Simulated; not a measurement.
# Si3N4: properties at the relaxed cell, part 1 of 2

Aim: for Si3N4, fit an equation of state.

Method: DFT PBE, scalar-relativistic, plane waves, PAW.

1 further run of the same task is left out (set aside as unsound or not needed). Runs told in other sessions of the task aren't counted.

**The experiment to reproduce.**

From “Elastic and structural instability of cubic Sn3N4 and C3N4 under pressure”, 2010, arxiv:1003.2387, for a powder of Si3N4: bulk modulus 308 ± 5 GPa.

How close the calculation comes is told below.

### Step 1. The system as given

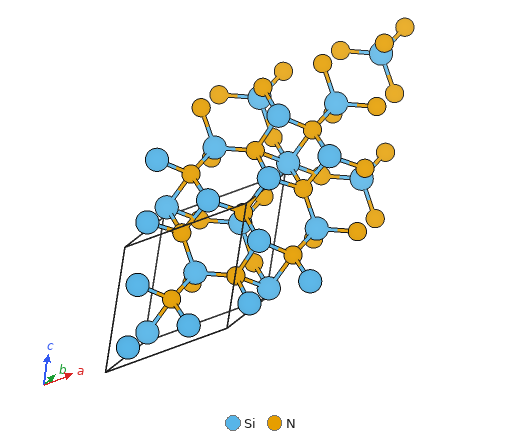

Start, viewed slightly off an axis; silicon blue, nitrogen amber. 2×1×2 cells are drawn.

Structure file:

```xyz
14
Lattice="0.0000 3.8946 3.8946 3.8946 0.0000 3.8946 3.8946 3.8946 0.0000" Properties=species:S:1:pos:R:3 pbc="T T T"
Si    2.9210    2.9210    0.9737
Si    2.9210    0.9737    2.9210
Si    0.9737    2.9210    2.9210
Si    0.9737    0.9737    0.9737
Si    5.8419    5.8419    5.8419
Si    3.8946    3.8946    3.8946
N     2.8629    2.8629    2.8629
N     6.8737    4.8102    4.8102
N     4.8102    4.8102    6.8737
N     4.8102    6.8737    4.8102
N     4.9264    4.9264    2.8629
N     4.9264    2.8629    4.9264
N     6.8737    6.8737    6.8737
N     2.8629    4.9264    4.9264
```

It goes back to an entry of the Materials Project.

This cell was relaxed beforehand with the same method: volume 8.44 Å³/atom, gap on the mesh 3.34 eV.

### Step 2. Volume × 0.97

input.yaml

```yaml
crystal:
  lattice:
    - [0.0, 3.8552763524, 3.8552763524]
    - [3.8552763524, 0.0, 3.8552763524]
    - [3.8552763524, 3.8552763524, 0.0]
  atoms:
    - { symbol: Si, position: [0.125, 0.125, 0.625] }
    - { symbol: Si, position: [0.125, 0.625, 0.125] }
    - { symbol: Si, position: [0.625, 0.125, 0.125] }
    - { symbol: Si, position: [0.125, 0.125, 0.125] }
    - { symbol: Si, position: [0.75, 0.75, 0.75] }
    - { symbol: Si, position: [0.5, 0.5, 0.5] }
    - { symbol: "N", position: [0.3675422895, 0.3675422895, 0.3675422895] }
    - { symbol: "N", position: [0.3526268684, 0.8824577105, 0.8824577105] }
    - { symbol: "N", position: [0.8824577105, 0.8824577105, 0.3526268684] }
    - { symbol: "N", position: [0.8824577105, 0.3526268684, 0.8824577105] }
    - { symbol: "N", position: [0.3675422895, 0.3675422895, 0.8973731316] }
    - { symbol: "N", position: [0.3675422895, 0.8973731316, 0.3675422895] }
    - { symbol: "N", position: [0.8824577105, 0.8824577105, 0.8824577105] }
    - { symbol: "N", position: [0.8973731316, 0.3675422895, 0.3675422895] }
basis:
  ecutwfc: 420
kpoints:
  mp_grid: { grid: [6, 6, 6] }
hamiltonian:
  xc: pbe
scf:
  occupations: { method: gaussian, width: 0.02 }
output:
  forces: true
  stress: true
  eigenvalues: true
relax:
  adjacent_minimum: "off"
  f_tol: 0.01
  max_steps: 30
```

Started as:

```sh
dft run input.yaml --threads 4 --pin off --max-ram 10240MiB --backend cpu --events-out ev --progress --plain --runs-dir out
```

The log of the run (excerpt; [...] marks lines left out):

```text
Warning: output.stress: scf.convergence.dr2_threshold = 1e-7 eV (the SCF's general default) is looser than the 1.4e-9 eV advised for a printed stress (1e-10 eV for each atom of the cell: 14). What an SCF threshold leaves in a stress goes as its square root, and in the free energy as the [...]
Warning: RAYON_NUM_THREADS=4 ignored (pool sized by the plan → 4); use --threads N
[...]
Pseudopotentials: kind: paw
Pseudopotential: Si, paw, valence charge 4, recommended cutoff 420 eV (normal), Si.paw
Pseudopotential: N, paw, valence charge 5, recommended cutoff 420 eV (normal), N.paw
Functional definition: PBE
[...]
Crystal: 14 atoms, lattice volume = 114.603 Å³
Basis set: ecut = 420 eV, 2229 PW (Γ), exchange–correlation on 80×80×80 points (8 copies of the dense FFT grid, shifted against one another)
[...]
    - { symbol: Si, position: [0.12499999999999999, 0.12499999999999999, 0.12499999999999999] }
    - { symbol: Si, position: [0.7499999999999999, 0.7499999999999999, 0.7499999999999999] }
    - { symbol: Si, position: [0.49999999999999994, 0.49999999999999994, 0.49999999999999994] }
    - { symbol: N, position: [0.3677104265240654, 0.3677104265240654, 0.3677104265240654] }
    - { symbol: N, position: [0.35313127957219614, 0.8822895734759346, 0.8822895734759346] }
    - { symbol: N, position: [0.8822895734759346, 0.8822895734759346, 0.35313127957219614] }
    - { symbol: N, position: [0.8822895734759346, 0.35313127957219614, 0.8822895734759346] }
    - { symbol: N, position: [0.3677104265240654, 0.3677104265240654, 0.8968687204278036] }
    - { symbol: N, position: [0.3677104265240654, 0.8968687204278036, 0.3677104265240654] }
    - { symbol: N, position: [0.8822895734759346, 0.8822895734759346, 0.8822895734759346] }
    - { symbol: N, position: [0.8968687204278036, 0.3677104265240654, 0.3677104265240654] }
```

Run time: 11 s. Hardware: 4 threads of Intel Xeon at 2.50GHz (Skylake/Cascade Lake), shared host; peak memory 0.52 GiB.

Relaxation path:

| step | E - E(step 1) (eV/cell) | largest force component (eV/Å) |
| --- | --- | --- |
| 1 | 0.0000 | 0.0637 |
| 2 | -0.0008 | 0.0306 |
| 3 | -0.0010 | 0.0001 |

Step 1 is the start.

### Step 3. Volume × 1.03

Edit input.yaml of step 2 so:

```diff
@@ -2,5 +2,5 @@
   lattice:
-    - [0.0, 3.8552763524, 3.8552763524]
-    - [3.8552763524, 0.0, 3.8552763524]
-    - [3.8552763524, 3.8552763524, 0.0]
+    - [0.0, 3.9331817126, 3.9331817126]
+    - [3.9331817126, 0.0, 3.9331817126]
+    - [3.9331817126, 3.9331817126, 0.0]
   atoms:
```

Started as:

```sh
dft run input.yaml --threads 4 --pin off --max-ram 10240MiB --backend cpu --events-out ev --progress --plain --runs-dir out
```

The log of the run (excerpt; [...] marks lines left out):

```text
Warning: output.stress: scf.convergence.dr2_threshold = 1e-7 eV (the SCF's general default) is looser than the 1.4e-9 eV advised for a printed stress (1e-10 eV for each atom of the cell: 14). What an SCF threshold leaves in a stress goes as its square root, and in the free energy as the [...]
Warning: RAYON_NUM_THREADS=4 ignored (pool sized by the plan → 4); use --threads N
[...]
[... 3 set-up lines as earlier in the session ...]
[...]
    - { symbol: N, position: [0.36736225022656877, 0.36736225022656877, 0.36736225022656877] }
    - { symbol: N, position: [0.3520867506797064, 0.8826377497734311, 0.8826377497734312] }
    - { symbol: N, position: [0.8826377497734311, 0.8826377497734311, 0.3520867506797064] }
    - { symbol: N, position: [0.8826377497734311, 0.3520867506797064, 0.8826377497734312] }
    - { symbol: N, position: [0.36736225022656877, 0.36736225022656877, 0.8979132493202935] }
    - { symbol: N, position: [0.36736225022656877, 0.8979132493202935, 0.36736225022656877] }
    - { symbol: N, position: [0.8826377497734311, 0.8826377497734311, 0.8826377497734311] }
    - { symbol: N, position: [0.8979132493202935, 0.36736225022656877, 0.36736225022656877] }
```

Wall time 13 s (4 threads of Intel Xeon at 2.50GHz (Skylake/Cascade Lake), shared host); peak memory 0.53 GiB.

The steps of the relaxation:

```
step  energy from step 1 (eV/cell)  largest force component (eV/Å)
   1                        0.0000                          0.0590
   2                       -0.0008                          0.0287
   3                       -0.0010                          0.0002
```

Step 1 is the start.

### Step 4. Volume × 0.94

input.yaml

```yaml
crystal:
  lattice:
    - [0.0, 3.8151143031, 3.8151143031]
    - [3.8151143031, 0.0, 3.8151143031]
    - [3.8151143031, 3.8151143031, 0.0]
  atoms:
    - { symbol: Si, position: [0.125, 0.125, 0.625] }
    - { symbol: Si, position: [0.125, 0.625, 0.125] }
    - { symbol: Si, position: [0.625, 0.125, 0.125] }
    - { symbol: Si, position: [0.125, 0.125, 0.125] }
    - { symbol: Si, position: [0.75, 0.75, 0.75] }
    - { symbol: Si, position: [0.5, 0.5, 0.5] }
    - { symbol: "N", position: [0.3677104265, 0.3677104265, 0.3677104265] }
    - { symbol: "N", position: [0.3531312796, 0.8822895735, 0.8822895735] }
    - { symbol: "N", position: [0.8822895735, 0.8822895735, 0.3531312796] }
    - { symbol: "N", position: [0.8822895735, 0.3531312796, 0.8822895735] }
    - { symbol: "N", position: [0.3677104265, 0.3677104265, 0.8968687204] }
    - { symbol: "N", position: [0.3677104265, 0.8968687204, 0.3677104265] }
    - { symbol: "N", position: [0.8822895735, 0.8822895735, 0.8822895735] }
    - { symbol: "N", position: [0.8968687204, 0.3677104265, 0.3677104265] }
basis:
  ecutwfc: 420
kpoints:
  mp_grid: { grid: [6, 6, 6] }
hamiltonian:
  xc: pbe
scf:
  occupations: { method: gaussian, width: 0.02 }
output:
  forces: true
  stress: true
  eigenvalues: true
relax:
  adjacent_minimum: "off"
  f_tol: 0.01
  max_steps: 30
```

Started as:

```sh
dft run input.yaml --threads 4 --pin off --max-ram 10240MiB --backend cpu --events-out ev --progress --plain --runs-dir out
```

The log of the run (excerpt; [...] marks lines left out):

```text
Warning: output.stress: scf.convergence.dr2_threshold = 1e-7 eV (the SCF's general default) is looser than the 1.4e-9 eV advised for a printed stress (1e-10 eV for each atom of the cell: 14). What an SCF threshold leaves in a stress goes as its square root, and in the free energy as the [...]
Warning: RAYON_NUM_THREADS=4 ignored (pool sized by the plan → 4); use --threads N
[...]
[... 3 set-up lines as earlier in the session ...]
[...]
    - { symbol: N, position: [0.36786903619308337, 0.36786903619308337, 0.36786903619308337] }
    - { symbol: N, position: [0.35360710857925026, 0.8821309638069166, 0.8821309638069166] }
    - { symbol: N, position: [0.8821309638069166, 0.8821309638069166, 0.35360710857925026] }
    - { symbol: N, position: [0.8821309638069166, 0.35360710857925026, 0.8821309638069166] }
    - { symbol: N, position: [0.36786903619308337, 0.36786903619308337, 0.8963928914207497] }
    - { symbol: N, position: [0.36786903619308337, 0.8963928914207497, 0.3678690361930834] }
    - { symbol: N, position: [0.8821309638069166, 0.8821309638069166, 0.8821309638069166] }
    - { symbol: N, position: [0.8963928914207497, 0.36786903619308337, 0.3678690361930834] }
```

Wall time 11 s (4 threads of Intel Xeon at 2.50GHz (Skylake/Cascade Lake), shared host); peak memory 0.52 GiB.

Step by step:

```csv
step,energy from step 1 (eV/cell),largest force component (eV/Å)
1,0.0000,0.0647
2,-0.0007,0.0309
3,-0.0009,0.0001
```

Step 1 is the start.

### Step 5. Point at V/V0 = 1.06

input.yaml

```yaml
crystal:
  lattice:
    - [0.0, 3.9710030877, 3.9710030877]
    - [3.9710030877, 0.0, 3.9710030877]
    - [3.9710030877, 3.9710030877, 0.0]
  atoms:
    - { symbol: Si, position: [0.125, 0.125, 0.625] }
    - { symbol: Si, position: [0.125, 0.625, 0.125] }
    - { symbol: Si, position: [0.625, 0.125, 0.125] }
    - { symbol: Si, position: [0.125, 0.125, 0.125] }
    - { symbol: Si, position: [0.75, 0.75, 0.75] }
    - { symbol: Si, position: [0.5, 0.5, 0.5] }
    - { symbol: "N", position: [0.3673622502, 0.3673622502, 0.3673622502] }
    - { symbol: "N", position: [0.3520867507, 0.8826377498, 0.8826377498] }
    - { symbol: "N", position: [0.8826377498, 0.8826377498, 0.3520867507] }
    - { symbol: "N", position: [0.8826377498, 0.3520867507, 0.8826377498] }
    - { symbol: "N", position: [0.3673622502, 0.3673622502, 0.8979132493] }
    - { symbol: "N", position: [0.3673622502, 0.8979132493, 0.3673622502] }
    - { symbol: "N", position: [0.8826377498, 0.8826377498, 0.8826377498] }
    - { symbol: "N", position: [0.8979132493, 0.3673622502, 0.3673622502] }
basis:
  ecutwfc: 420
kpoints:
  mp_grid: { grid: [6, 6, 6] }
hamiltonian:
  xc: pbe
scf:
  occupations: { method: gaussian, width: 0.02 }
output:
  forces: true
  stress: true
  eigenvalues: true
relax:
  adjacent_minimum: "off"
  f_tol: 0.01
  max_steps: 30
```

Started as:

```sh
dft run input.yaml --threads 4 --pin off --max-ram 10240MiB --backend cpu --events-out ev --progress --plain --runs-dir out
```

The log of the run (excerpt; [...] marks lines left out):

```text
[...]
relax step   3: F+E_penalty+E_count = -6899.44930278 eV  Δ(F+E_penalty+E_count) = -2.580e-4 eV  max|allowed force component| = 6.210e-5 eV/Å  Δτ_max = 0.0013 Å  (4 SCF iters, accepted)
SCF converged after 4 iterations
Free energy (F): -6899.449303 eV
[...]
E sigma→0 (E₀):  -6899.449303 eV
Fermi energy:    11.671785 eV
[...]
--- Forces (eV/Å), atoms counted from 1 ---
[...]
    - { symbol: N, position: [0.8828301711364627, 0.351509486590612, 0.8828301711364627] }
    - { symbol: N, position: [0.36716982886353733, 0.36716982886353733, 0.8984905134093882] }
    - { symbol: N, position: [0.36716982886353733, 0.8984905134093882, 0.3671698288635372] }
    - { symbol: N, position: [0.8828301711364627, 0.8828301711364627, 0.8828301711364627] }
    - { symbol: N, position: [0.8984905134093882, 0.36716982886353733, 0.3671698288635372] }
```

Wall time 12 s (4 threads of Intel Xeon at 2.50GHz (Skylake/Cascade Lake), shared host); peak memory 0.53 GiB.

### Step 6. Volume × 0.91

input.yaml

```yaml
crystal:
  lattice:
    - [0.0, 3.774088389, 3.774088389]
    - [3.774088389, 0.0, 3.774088389]
    - [3.774088389, 3.774088389, 0.0]
  atoms:
    - { symbol: Si, position: [0.125, 0.125, 0.625] }
    - { symbol: Si, position: [0.125, 0.625, 0.125] }
    - { symbol: Si, position: [0.625, 0.125, 0.125] }
    - { symbol: Si, position: [0.125, 0.125, 0.125] }
    - { symbol: Si, position: [0.75, 0.75, 0.75] }
    - { symbol: Si, position: [0.5, 0.5, 0.5] }
    - { symbol: "N", position: [0.3678690362, 0.3678690362, 0.3678690362] }
    - { symbol: "N", position: [0.3536071086, 0.8821309638, 0.8821309638] }
    - { symbol: "N", position: [0.8821309638, 0.8821309638, 0.3536071086] }
    - { symbol: "N", position: [0.8821309638, 0.3536071086, 0.8821309638] }
    - { symbol: "N", position: [0.3678690362, 0.3678690362, 0.8963928914] }
    - { symbol: "N", position: [0.3678690362, 0.8963928914, 0.3678690362] }
    - { symbol: "N", position: [0.8821309638, 0.8821309638, 0.8821309638] }
    - { symbol: "N", position: [0.8963928914, 0.3678690362, 0.3678690362] }
basis:
  ecutwfc: 420
kpoints:
  mp_grid: { grid: [6, 6, 6] }
hamiltonian:
  xc: pbe
scf:
  occupations: { method: gaussian, width: 0.02 }
output:
  forces: true
  stress: true
  eigenvalues: true
  write_density: true
  write_potential: true
  elf: true
  volumetric_format: npy
relax:
  adjacent_minimum: "off"
  f_tol: 0.01
  max_steps: 30
```

Started as:

```sh
dft run input.yaml --threads 4 --pin off --max-ram 10240MiB --backend cpu --events-out ev --progress --plain --runs-dir out
```

The log of the run (excerpt; [...] marks lines left out):

```text
[...]
relax step   3: F+E_penalty+E_count = -6898.77130137 eV  Δ(F+E_penalty+E_count) = -2.013e-4 eV  max|allowed force component| = 9.093e-5 eV/Å  Δτ_max = 0.0009 Å  (4 SCF iters, accepted)
SCF converged after 4 iterations
Free energy (F): -6898.771301 eV
[...]
E sigma→0 (E₀):  -6898.771301 eV
Fermi energy:    14.305368 eV
[...]
--- Forces (eV/Å), atoms counted from 1 ---
[...]
    - { symbol: N, position: [0.881982237998544, 0.881982237998544, 0.3540532860043677] }
    - { symbol: N, position: [0.881982237998544, 0.3540532860043677, 0.8819822379985441] }
    - { symbol: N, position: [0.3680177620014558, 0.3680177620014558, 0.8959467139956325] }
    - { symbol: N, position: [0.3680177620014558, 0.8959467139956325, 0.36801776200145586] }
    - { symbol: N, position: [0.881982237998544, 0.881982237998544, 0.881982237998544] }
    - { symbol: N, position: [0.8959467139956325, 0.3680177620014558, 0.36801776200145586] }
```

Run time: 13 s. Hardware: 4 threads of Intel Xeon at 2.50GHz (Skylake/Cascade Lake), shared host; peak memory 0.5 GiB.

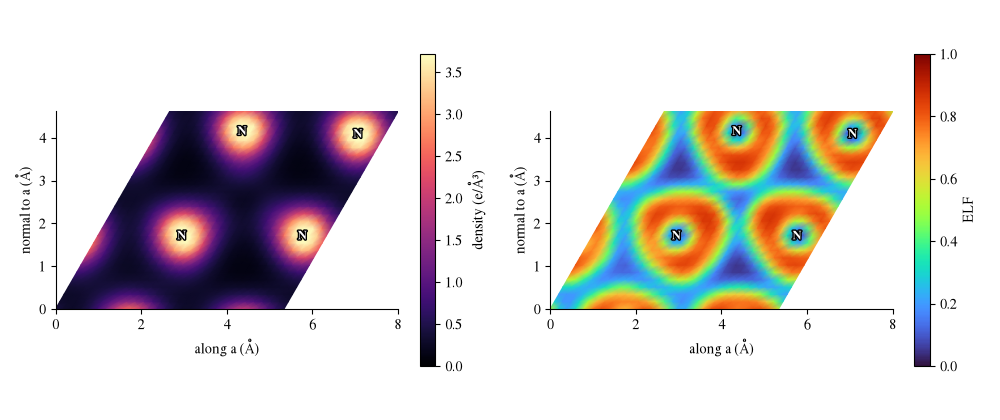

Density (left) and ELF (right) in a lattice plane of the grid's cell (edges 5.34 and 5.34 Å, at 0.354 of the third edge), which holds N. Only atoms in the plane are labelled. Both are smooth fields of the valence electrons: close to the nuclei they are not physical.

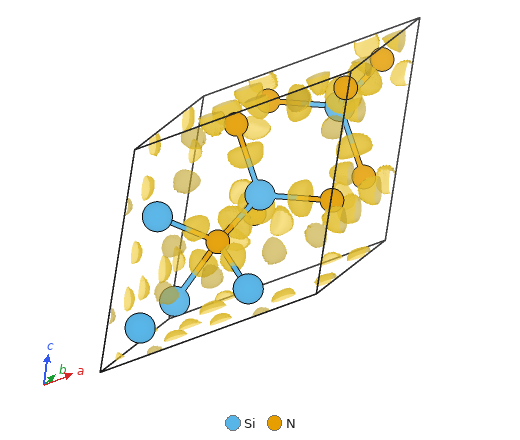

Surface of ELF = 0.84, drawn in one cell.

The highest ELF values outside the cores: 0.90 on the N–Si line, 0.7 Å from N.

(Continued in part 2 of 2.)
